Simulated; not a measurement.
## Charge state −3 of P_i (4-fold void) in BP (F-43m)

One charge state (−3) of a self-interstitial in BP (F-43m), run in a cell of 54 host atoms with 1 P put in.

Method: plane-wave PAW DFT, r2SCAN; relaxation and single points of a defect supercell at fixed charge in a uniform background.

### Step 1. The structure

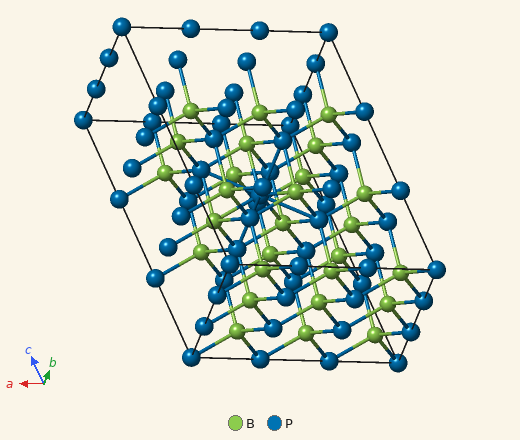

Start, viewed from a free direction; boron green, phosphorus blue. Bonds to atoms that aren't drawn are left out. Some periodic images of atoms are drawn too.

The cell holds 55 atoms: 27 B and 28 P. Its edges and angles: a = 9.623 Å, b = 9.623 Å, c = 9.623 Å, α = 60.0°, β = 60.0°, γ = 60.0°. It derives from BP (space group F-43m). Nearest the centre at fractional (0.750, 0.083, 0.750): P55 at 0.00 Å, B41 at 1.96 Å, B5 at 1.96 Å, B37 at 1.96 Å, B47 at 1.96 Å, P52 at 2.27 Å, P36 at 2.27 Å, P54 at 2.27 Å. The cell carries charge −3.

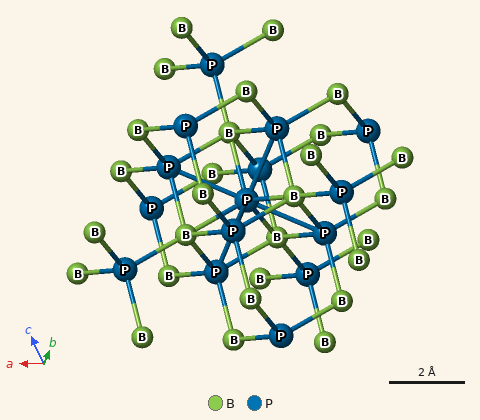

The atoms within 5 Å of the centre.

The host's dielectric constants go in as inputs: 9.31 for the electrons alone, 9.42 with the ions, computed on the host (DFPT, PBEsol, on the r2SCAN cell), and a cell off the functional's own equilibrium shifts the ionic part.

The cell's shortest repeat is 9.6 Å.

### Step 2. Geometry, r2SCAN

Each atom starts 0.05 Å or so off its site in a random direction: a symmetric start keeps its symmetry, and would miss off-centre moves and Jahn–Teller distortions. Forces are taken on a 2×2×2 shifted mesh. The cell holds 3 electrons more than the neutral one, with a uniform background that keeps it neutral on the whole.

The input, qm3.relax/input.yaml:

```yaml
crystal:
  lattice:
    - [0.0, 6.80455623, 6.80455623]
    - [6.80455623, 0.0, 6.80455623]
    - [6.80455623, 6.80455623, 0.0]
  atoms:
    - { symbol: B, position: [0.0, 0.0, 0.0] }
    - { symbol: P, position: [0.25, 0.25, 0.25] }
    - { symbol: B, position: [0.0, 0.0, 0.33333333] }
    - { symbol: P, position: [0.25, 0.25, 0.58333333] }
    - { symbol: B, position: [0.0, 0.0, 0.66666667] }
    - { symbol: P, position: [0.25, 0.25, 0.91666667] }
    - { symbol: B, position: [0.0, 0.33333333, 0.0] }
    - { symbol: P, position: [0.25, 0.58333333, 0.25] }
    - { symbol: B, position: [0.0, 0.33333333, 0.33333333] }
    - { symbol: P, position: [0.25, 0.58333333, 0.58333333] }
    - { symbol: B, position: [0.0, 0.33333333, 0.66666667] }
    - { symbol: P, position: [0.25, 0.58333333, 0.91666667] }
    - { symbol: B, position: [0.0, 0.66666667, 0.0] }
    - { symbol: P, position: [0.25, 0.91666667, 0.25] }
    - { symbol: B, position: [0.0, 0.66666667, 0.33333333] }
    - { symbol: P, position: [0.25, 0.91666667, 0.58333333] }
    - { symbol: B, position: [0.0, 0.66666667, 0.66666667] }
    - { symbol: P, position: [0.25, 0.91666667, 0.91666667] }
    - { symbol: B, position: [0.33333333, 0.0, 0.0] }
    - { symbol: P, position: [0.58333333, 0.25, 0.25] }
    - { symbol: B, position: [0.33333333, 0.0, 0.33333333] }
    - { symbol: P, position: [0.58333333, 0.25, 0.58333333] }
    - { symbol: B, position: [0.33333333, 0.0, 0.66666667] }
    - { symbol: P, position: [0.58333333, 0.25, 0.91666667] }
    - { symbol: B, position: [0.33333333, 0.33333333, 0.0] }
    - { symbol: P, position: [0.58333333, 0.58333333, 0.25] }
    - { symbol: B, position: [0.33333333, 0.33333333, 0.33333333] }
    - { symbol: P, position: [0.58333333, 0.58333333, 0.58333333] }
    - { symbol: B, position: [0.33333333, 0.33333333, 0.66666667] }
    - { symbol: P, position: [0.58333333, 0.58333333, 0.91666667] }
    - { symbol: B, position: [0.33333333, 0.66666667, 0.0] }
    - { symbol: P, position: [0.58333333, 0.91666667, 0.25] }
    - { symbol: B, position: [0.33333333, 0.66666667, 0.33333333] }
    - { symbol: P, position: [0.58333333, 0.91666667, 0.58333333] }
    - { symbol: B, position: [0.33333333, 0.66666667, 0.66666667] }
    - { symbol: P, position: [0.58333333, 0.91666667, 0.91666667] }
    - { symbol: B, position: [0.66666667, 0.0, 0.0] }
    - { symbol: P, position: [0.91666667, 0.25, 0.25] }
    - { symbol: B, position: [0.66666667, 0.0, 0.33333333] }
    - { symbol: P, position: [0.91666667, 0.25, 0.58333333] }
    - { symbol: B, position: [0.66666667, 0.0, 0.66666667] }
    - { symbol: P, position: [0.91666667, 0.25, 0.91666667] }
    - { symbol: B, position: [0.66666667, 0.33333333, 0.0] }
    - { symbol: P, position: [0.91666667, 0.58333333, 0.25] }
    - { symbol: B, position: [0.66666667, 0.33333333, 0.33333333] }
    - { symbol: P, position: [0.91666667, 0.58333333, 0.58333333] }
    - { symbol: B, position: [0.66666667, 0.33333333, 0.66666667] }
    - { symbol: P, position: [0.91666667, 0.58333333, 0.91666667] }
    - { symbol: B, position: [0.66666667, 0.66666667, 0.0] }
    - { symbol: P, position: [0.91666667, 0.91666667, 0.25] }
    - { symbol: B, position: [0.66666667, 0.66666667, 0.33333333] }
    - { symbol: P, position: [0.91666667, 0.91666667, 0.58333333] }
    - { symbol: B, position: [0.66666667, 0.66666667, 0.66666667] }
    - { symbol: P, position: [0.91666667, 0.91666667, 0.91666667] }
    - { symbol: P, position: [0.75, 0.083333, 0.75] }
  host:
    repeats: [3, 3, 3]
    atoms:
      - { symbol: B, position: [0.0, 0.0, 0.0] }
      - { symbol: P, position: [0.75, 0.75, 0.75] }
total_charge: -3
basis:
  ecutwfc: 500
  xc_grid: 2
hamiltonian:
  xc: r2scan
  pseudopotentials: { kind: paw, paw: { folder: soft_1 } }
kpoints:
  mp_grid: { grid: [2, 2, 2], shift: [0.5, 0.5, 0.5] }
scf:
  occupations: { method: fixed }
  max_iter: 80
output:
  forces: true
  charged_corrections:
    epsilon: 9.31
    static_epsilon: 9.42
    defect_position: [0.75, 0.083333, 0.75]
relax:
  f_tol: 0.02
  max_steps: 80
  random_displacement: { amplitude: 0.05, seed: 5217 }
checkpoint:
  write: "../qm3.relax.run"
  compress: false
  write_wavefunctions: true
  write_every: 100000
```

Launch:

```sh
$ dft run input.yaml --threads 4 --pin off --max-ram 7536MiB --backend cpu --events-out ev --progress --plain --runs-dir out
```

Numbers of over 12 decimals in the logs are rounded to 6 here.

What it wrote:

```text
[... repeated set-up lines and file paths are left out, and long positions are rounded to six places ...]
Engine: dft, aarch64-unknown-linux-gnu
Pseudopotentials: kind: paw
Pseudopotential: B, paw, valence charge 3, recommended cutoff 500 eV (meta_gga), soft_1/B.paw
Pseudopotential: P, paw, valence charge 5, recommended cutoff 500 eV (meta_gga), soft_1/P.paw
Functional definition: r2SCAN
  parameter k0 = 0.174
  parameter k1 = 0.065
  parameter a1 = 4.9479
  exchange = r2scan_x(k0 = k0, k1 = k1, a1 = a1)
  correlation = r2scan_c
Crystal: 55 atoms, lattice volume = 630.129 Å³
Basis set: ecut = 500 eV, 16049 PW (Γ), exchange–correlation on 144×144×144 points (8 copies of the dense FFT grid, shifted against one another)
Bands: 167, of which v1, the nominal top of the filled ones, is band 112 counted from 1 (111 counted from 0)
Symmetry: 1 space group operations
k-points: 4 of 8 (time reversal used)
Non-local potential: B, projectors of the file, l = 0: 2, l = 1: 2, l = 2: 1
Non-local potential: P, projectors of the file, l = 0: 2, l = 1: 2, l = 2: 1
PAW form: soft (Blöchl's): semilocal exchange-correlation on the pseudo side does not see the compensation charge
PAW frozen core: B, regenerated for the run's functional (the file was generated under x = pbe(κ = 0.804, μ = 0.219515), c = pbe(β = 0.066725))
PAW frozen core: P, regenerated for the run's functional (the file was generated under x = pbe(κ = 0.804, μ = 0.219515), c = pbe(β = 0.066725))
PAW one-centre angular grid: B, 302 points (default); XC on 223 of its mesh's 2233 points in the sphere
PAW one-centre angular grid: P, 302 points (default); XC on 160 Gauss nodes
Initial density: superposition of atomic densities (chi_scale 0.1, normalization cell, long waves kept (reshape's long-wave potential 0.02 eV rms))
Initial wavefunctions: pseudopotential atomic-orbital guess
Functional: x = r2scan, c = r2scan; τ floored in thin density (d = 2e-4 eV/Å³)
SCF iter   1: F=—  HF=-25472.059763 eV  |F-HF|=—  |Δ(HF+E_count)|=         —  Δρ=8.38e-2  dr2=4.81e1  dr2_τ=6.07e0  ethr=3.10e-3  ⟨swp⟩=6.0  Hψ=2424  notcnv=0  defer=203
preconditioner: auto → Resta (q_TF=auto, 2.296 Å⁻¹)  ε∞=4.6  [insulator: Δε(μ)=0.061 eV  Ē_g=11.700 eV  n_scr=136 (ndim 8)  ℏωp=22.1 eV  f_vac=0.000  ε∞_Penn≈4.6]
SCF iter   2: F=—  HF=-25463.347395 eV  |F-HF|=—  |Δ(HF+E_count)|=    8.71e0  Δρ=4.12e-2  dr2=1.02e1  dr2_τ=2.34e-1  ethr=3.10e-3  ⟨swp⟩=3.0  Hψ=1188  notcnv=0  defer=210
SCF iter   3: F=—  HF=-25462.201603 eV  |F-HF|=—  |Δ(HF+E_count)|=    1.15e0  Δρ=8.33e-3  dr2=4.81e-1  dr2_τ=1.56e-2  ethr=3.10e-3  ⟨swp⟩=3.0  Hψ=949  notcnv=0  defer=200
SCF iter   4: F=—  HF=-25462.222748 eV  |F-HF|=—  |Δ(HF+E_count)|=   2.11e-2  Δρ=1.97e-3  dr2=8.79e-2  dr2_τ=2.30e-3  ethr=2.15e-4  ⟨swp⟩=4.0  Hψ=1154  notcnv=0  defer=212
SCF iter   5: F=—  HF=-25462.215132 eV  |F-HF|=—  |Δ(HF+E_count)|=   7.62e-3  Δρ=8.40e-4  dr2=4.28e-3  dr2_τ=2.61e-4  ethr=3.93e-5  ⟨swp⟩=3.8  Hψ=724  notcnv=0  defer=212
SCF iter   6: F=—  HF=-25462.216293 eV  |F-HF|=—  |Δ(HF+E_count)|=   1.16e-3  Δρ=1.69e-4  dr2=3.20e-4  dr2_τ=1.21e-5  ethr=1.91e-6  ⟨swp⟩=2.2  Hψ=1090  notcnv=0  defer=212
SCF iter   7: F=—  HF=-25462.216326 eV  |F-HF|=—  |Δ(HF+E_count)|=   3.35e-5  Δρ=5.75e-5  dr2=6.28e-5  dr2_τ=1.31e-6  ethr=1.43e-7  ⟨swp⟩=3.0  Hψ=805  notcnv=0  defer=212
SCF iter   8: F=-25462.216320 eV  HF=-25462.216321 eV  |F-HF|=1.61e-6  |Δ(HF+E_count)|=   5.09e-6  Δρ=1.65e-5  dr2=2.74e-6  dr2_τ=1.07e-7  ethr=4.46e-9  ⟨swp⟩=4.8  Hψ=2541  notcnv=0
SCF 1 converged in 8 iterations: F = -25462.216320 eV  dr2 = 2.74e-6
  greatest PAW one-centre occupation: 0.839 electrons in one spin orbital (limit 2), on the P atom at site 54 (counted from 0), in its partial waves of l = 0
relax step   1: F+E_penalty+E_count = -25462.21631956 eV  Δ(F+E_penalty+E_count) = +0.000e0 eV  max|allowed force component| = 2.814e0 eV/Å  Δτ_max = 0.0000 Å  (8 SCF iters, dr2 threshold 1.00e-5 eV, accepted)
[... the SCF cycles and remarks between the steps are left out from here to the last step ...]
relax step   2: F+E_penalty+E_count = -25463.77518807 eV  Δ(F+E_penalty+E_count) = -1.559e0 eV  max|allowed force component| = 1.963e0 eV/Å  Δτ_max = 0.0630 Å  (5 SCF iters, dr2 threshold 1.00e-4 eV, accepted)
relax step   3: F+E_penalty+E_count = -25464.88803141 eV  Δ(F+E_penalty+E_count) = -1.113e0 eV  max|allowed force component| = 1.162e0 eV/Å  Δτ_max = 0.2000 Å  (5 SCF iters, dr2 threshold 1.00e-4 eV, accepted)
relax step   4: F+E_penalty+E_count = -25465.20326178 eV  Δ(F+E_penalty+E_count) = -3.152e-1 eV  max|allowed force component| = 1.518e0 eV/Å  Δτ_max = 0.2000 Å  (5 SCF iters, dr2 threshold 1.00e-4 eV, accepted)
relax step   5: F+E_penalty+E_count = -25465.64931062 eV  Δ(F+E_penalty+E_count) = -4.460e-1 eV  max|allowed force component| = 1.174e0 eV/Å  Δτ_max = 0.1947 Å  (5 SCF iters, dr2 threshold 1.00e-4 eV, accepted)
relax step   6: F+E_penalty+E_count = -25466.16860580 eV  Δ(F+E_penalty+E_count) = -5.193e-1 eV  max|allowed force component| = 8.159e-1 eV/Å  Δτ_max = 0.1933 Å  (5 SCF iters, dr2 threshold 1.00e-4 eV, accepted)
relax step   7: F+E_penalty+E_count = -25466.82511062 eV  Δ(F+E_penalty+E_count) = -6.565e-1 eV  max|allowed force component| = 1.421e0 eV/Å  Δτ_max = 0.1910 Å  (6 SCF iters, dr2 threshold 1.00e-4 eV, accepted)
relax step   8: F+E_penalty+E_count = -25466.98262793 eV  Δ(F+E_penalty+E_count) = -1.575e-1 eV  max|allowed force component| = 1.532e0 eV/Å  Δτ_max = 0.1950 Å  (5 SCF iters, dr2 threshold 1.00e-4 eV, accepted)
relax step   9: F+E_penalty+E_count = -25467.62500897 eV  Δ(F+E_penalty+E_count) = -6.424e-1 eV  max|allowed force component| = 1.397e0 eV/Å  Δτ_max = 0.2000 Å  (6 SCF iters, dr2 threshold 1.00e-4 eV, accepted)
relax step  10: F+E_penalty+E_count = -25467.59942267 eV  Δ(F+E_penalty+E_count) = +2.559e-2 eV  max|allowed force component| = 1.539e0 eV/Å  Δτ_max = 0.1947 Å  (5 SCF iters, dr2 threshold 1.00e-4 eV, rejected (line search))
relax step  11: F+E_penalty+E_count = -25467.86622600 eV  Δ(F+E_penalty+E_count) = -2.412e-1 eV  max|allowed force component| = 5.135e-1 eV/Å  Δτ_max = 0.0957 Å  (7 SCF iters, accepted)
relax step  12: F+E_penalty+E_count = -25467.99234828 eV  Δ(F+E_penalty+E_count) = -1.261e-1 eV  max|allowed force component| = 5.179e-1 eV/Å  Δτ_max = 0.1000 Å  (5 SCF iters, dr2 threshold 3.56e-5 eV, accepted)
relax step  13: F+E_penalty+E_count = -25468.23803901 eV  Δ(F+E_penalty+E_count) = -2.457e-1 eV  max|allowed force component| = 6.241e-1 eV/Å  Δτ_max = 0.1470 Å  (5 SCF iters, dr2 threshold 3.62e-5 eV, accepted)
relax step  14: F+E_penalty+E_count = -25468.45369321 eV  Δ(F+E_penalty+E_count) = -2.157e-1 eV  max|allowed force component| = 7.248e-1 eV/Å  Δτ_max = 0.1992 Å  (5 SCF iters, dr2 threshold 1.00e-4 eV, accepted)
relax step  15: F+E_penalty+E_count = -25468.59503211 eV  Δ(F+E_penalty+E_count) = -1.413e-1 eV  max|allowed force component| = 3.285e-1 eV/Å  Δτ_max = 0.1528 Å  (5 SCF iters, dr2 threshold 1.00e-4 eV, accepted)
relax step  16: F+E_penalty+E_count = -25468.60960390 eV  Δ(F+E_penalty+E_count) = -1.457e-2 eV  max|allowed force component| = 2.045e-1 eV/Å  Δτ_max = 0.0399 Å  (4 SCF iters, dr2 threshold 2.22e-5 eV, accepted)
relax step  17: F+E_penalty+E_count = -25468.61378651 eV  Δ(F+E_penalty+E_count) = -4.183e-3 eV  max|allowed force component| = 1.530e-1 eV/Å  Δτ_max = 0.0158 Å  (4 SCF iters, dr2 threshold 8.59e-6 eV, accepted)
relax step  18: F+E_penalty+E_count = -25468.61818143 eV  Δ(F+E_penalty+E_count) = -4.395e-3 eV  max|allowed force component| = 4.862e-2 eV/Å  Δτ_max = 0.0095 Å  (3 SCF iters, dr2 threshold 9.07e-6 eV, accepted)
relax step  19: F+E_penalty+E_count = -25468.61815952 eV  Δ(F+E_penalty+E_count) = +2.191e-5 eV  max|allowed force component| = 6.306e-2 eV/Å  Δτ_max = 0.0046 Å  (4 SCF iters, rejected (line search))
relax step  20: F+E_penalty+E_count = -25468.61818269 eV  Δ(F+E_penalty+E_count) = -1.259e-6 eV  max|allowed force component| = 4.890e-2 eV/Å  Δτ_max = 0.0000 Å  (4 SCF iters, accepted)
relax step  21: F+E_penalty+E_count = -25468.61815789 eV  Δ(F+E_penalty+E_count) = +2.480e-5 eV  max|allowed force component| = 6.391e-2 eV/Å  Δτ_max = 0.0047 Å  (4 SCF iters, rejected (line search))
SCF iter   1: F=—  HF=-25468.618455 eV  |F-HF|=—  |Δ(HF+E_count)|=         —  Δρ=7.86e-5  dr2=4.38e-5  dr2_τ=1.74e-5  ethr=1.22e-7  ⟨swp⟩=5.0  Hψ=1358  notcnv=0  defer=212
SCF iter   2: F=—  HF=-25468.618242 eV  |F-HF|=—  |Δ(HF+E_count)|=   2.13e-4  Δρ=4.03e-5  dr2=8.29e-6  dr2_τ=7.26e-8  ethr=1.96e-8  ⟨swp⟩=2.5  Hψ=1103  notcnv=0  defer=208
SCF iter   3: F=—  HF=-25468.618241 eV  |F-HF|=—  |Δ(HF+E_count)|=   1.26e-6  Δρ=6.94e-6  dr2=2.11e-7  dr2_τ=9.13e-9  ethr=3.70e-9  ⟨swp⟩=3.0  Hψ=878  notcnv=0  defer=208
SCF iter   4: F=-25468.618241 eV  HF=-25468.618241 eV  |F-HF|=6.04e-10  |Δ(HF+E_count)|=   4.24e-8  Δρ=1.80e-6  dr2=1.79e-8  dr2_τ=7.56e-10  ethr=4.46e-11  ⟨swp⟩=5.8  Hψ=2037  notcnv=0
SCF 22 converged in 4 iterations: F = -25468.618241 eV  dr2 = 1.79e-8
relax step  22: F+E_penalty+E_count = -25468.61824085 eV  Δ(F+E_penalty+E_count) = -5.816e-5 eV  max|allowed force component| = 1.563e-2 eV/Å  Δτ_max = 0.0023 Å  (4 SCF iters, accepted)
NSCF: frozen V_eff on 4 k-points
the band table was solved once a step of the walk had ended and its energy, with any forces and stress, was formed, with the checks that follow a solve (3982 applications of the Hamiltonian). They found nothing against the state; [...]
iter 1 solved again at ethr=8.00e-12 eV; its pass at ethr=3.10e-3 eV (dr2=1.79e-8 eV) is discarded
SCF iter   1: F=—  HF=-25468.618241 eV  |F-HF|=—  |Δ(HF+E_count)|=         —  Δρ=1.80e-6  dr2=1.79e-8  dr2_τ=7.57e-10  ethr=8.00e-12  ⟨swp⟩=1.0  Hψ=1868  notcnv=0
SCF iter   2: F=-25468.618241 eV  HF=-25468.618241 eV  |F-HF|=2.04e-9  |Δ(HF+E_count)|=   3.23e-9  Δρ=1.09e-6  dr2=5.09e-9  dr2_τ=5.83e-11  ethr=8.00e-12  ⟨swp⟩=4.0  Hψ=1367  notcnv=0
SCF 23 converged in 2 iterations: F = -25468.618241 eV  dr2 = 5.09e-9
NSCF: frozen V_eff on 4 k-points
the band table was solved once a step of the walk had ended and its energy, with any forces and stress, was formed, with the checks that follow a solve (2456 applications of the Hamiltonian). They found nothing against the state; [...]
SCF converged after 2 iterations
Free energy (F): -25468.618241 eV
Harris-Foulkes:  -25468.618241 eV  (|F-HF|=2.04e-9)
Internal energy: -25468.618241 eV  (E = F + TS)
E sigma→0 (E₀):  -25468.618241 eV
Fermi energy:    11.386019 eV
--- Per-component energies (eV) ---
  E_band       = 605.559147
  E_kinetic    = 3421.983861
  E_local      = -1674.045360  (includes V_loc(G=0)·N_el)
  E_nonlocal   = 1093.914212
  E_hartree    = 492.707262
  E_xc         = -2854.659263
  E_vxc        = -3075.095944  (∫ρ·V_xc dr)
  E_paw        = -18001.642024  (= ΣΔE_a)
  E_vpaw       = -287.206329  (= ΣTr[D̂ρ^β])
  E_aug_tail   = 0.000007  (compensation charges beyond the density's cutoff)
  E_vtau       = 140.594019  (kinetic-family band-sum trace: ∫τ·v_τ [+ j·A + Jᵃ·Aᵃ] dr)
  E_ewald      = -7943.835413
  E_core_change = -3.041523  (= ΣΔE_core)
  E_smearing   = -0.000000  (= −TS)
  E_closure    = 0.000000  (closes the sum)
  E_deformation_potential = -49.897912  (in the stress; not in F)
  Σ components = -25468.618241   (vs F -25468.618241, Δ=0.00e0)
--- Forces (eV/Å), atoms counted from 1 ---
  atom   1  B      0.00262386     0.00144633     0.00039516
  atom   2  P      0.00453563    -0.00171513    -0.00131572
  [... 2 atoms left out ...]
  atom   5  B     -0.00176809     0.00066179    -0.00082883
  [... 16 atoms left out ...]
  atom  22  P     -0.00190090     0.00220419     0.00127311
  [... 1 atom left out ...]
  atom  24  P      0.00058728    -0.00051779    -0.00049475
  [... 11 atoms left out ...]
  atom  36  P     -0.00204902     0.00328934     0.00306912
  atom  37  B     -0.00000655     0.00346578     0.00016277
  [... 3 atoms left out ...]
  atom  41  B      0.00077592     0.00109182     0.00262130
  [... 5 atoms left out ...]
  atom  47  B      0.00241871    -0.00179348     0.00080966
  [... 4 atoms left out ...]
  atom  52  P     -0.00078253    -0.00265214     0.00050119
  [... 1 atom left out ...]
  atom  54  P     -0.00063274    -0.01558470     0.00329817
  atom  55  P     -0.00057896     0.01367726    -0.00564925
  max |Σ_I F_I| component: 2.67e-3 eV/Å
--- Charged-cell corrections in eV (Makov–Payne, q = -3.000 e, ε = 9.420) ---
  F (periodic)     = -25468.618241  (uncorrected; the corrections below are reported, never added to it)
  E_corr1          = +2.317447  (monopole, q²α_M/2εL)
  F Makov-Payne    = -25466.300793  (F + E_corr1; no measured alignment; for a localised charge, not one spread in a band: unchecked)
  no potential alignment in this run, which stands beside a crystal: run the host's input off dft write-host-input, and read the two finished runs by dft place-levels (neither reads a slab, a wire or a sheet, whose cell leaves a vacuum)
--- Band table (eV) ---
  k-point 0: bands = ["-7.0222", "-6.0199", "-5.4506", "-5.3718", [... 159 left out ...] "16.6494", "16.6976", "16.7969", "16.8764"]
  k-point 1: bands = ["-6.7288", "-6.3189", "-5.9041", "-5.6130", [... 159 left out ...] "15.9080", "15.9736", "16.0306", "16.0966"]
  [... further k-points left out ...]
--- Relaxed structure (22 steps of the walk, 19 accepted, 0 SCFs on fresh bases) ---
  F+E_penalty+E_count = -25468.61824085 eV   max|allowed force component| = 1.563e-2 eV/Å
  atoms:
    - { symbol: B, position: [0.021282, -0.007501, 0.019320] }
    - { symbol: P, position: [0.248050, 0.250205, 0.246949] }
    [... 2 atoms left out ...]
    - { symbol: B, position: [-0.001979, 0.010454, 0.640358] }
    [... 16 atoms left out ...]
    - { symbol: P, position: [0.578687, 0.252703, 0.578234] }
    [... 1 atom left out ...]
    - { symbol: P, position: [0.564103, 0.263616, 0.912409] }
    [... 11 atoms left out ...]
    - { symbol: P, position: [0.573004, 0.920149, 0.909934] }
    - { symbol: B, position: [0.627282, 0.022386, -0.010424] }
    [... 3 atoms left out ...]
    - { symbol: B, position: [0.662577, 0.002269, 0.661183] }
    [... 5 atoms left out ...]
    - { symbol: B, position: [0.661131, 0.338372, 0.659815] }
    [... 4 atoms left out ...]
    - { symbol: P, position: [0.913116, 0.917689, 0.578293] }
    [... 1 atom left out ...]
    - { symbol: P, position: [0.927505, 0.850257, 1.036445] }
    - { symbol: P, position: [0.845933, 0.040219, 0.847410] }
```

Run time: 7.6 min. Hardware: 4 threads of Arm Neoverse V1, shared host; peak memory 3 GiB; 29 min of CPU time.

(Continued in part 2 of 2.)

[Logs are printed without paths, hosts, clocks, repeated set-up lines and the standing remarks that a program may print on its own settings, such as how far it seeks lower states.]

[Hosts, paths, dates, database ids (printed as entryN), source tags and the programs' standing remarks are cut or masked in the printed files.]

[A defect's name tells the site on which it was built; relaxed atoms can leave that site.]

[For some hosts the program warned that the k-mesh of the response run may be too coarse for force constants and the static dielectric constant; such warnings are not shown here.]
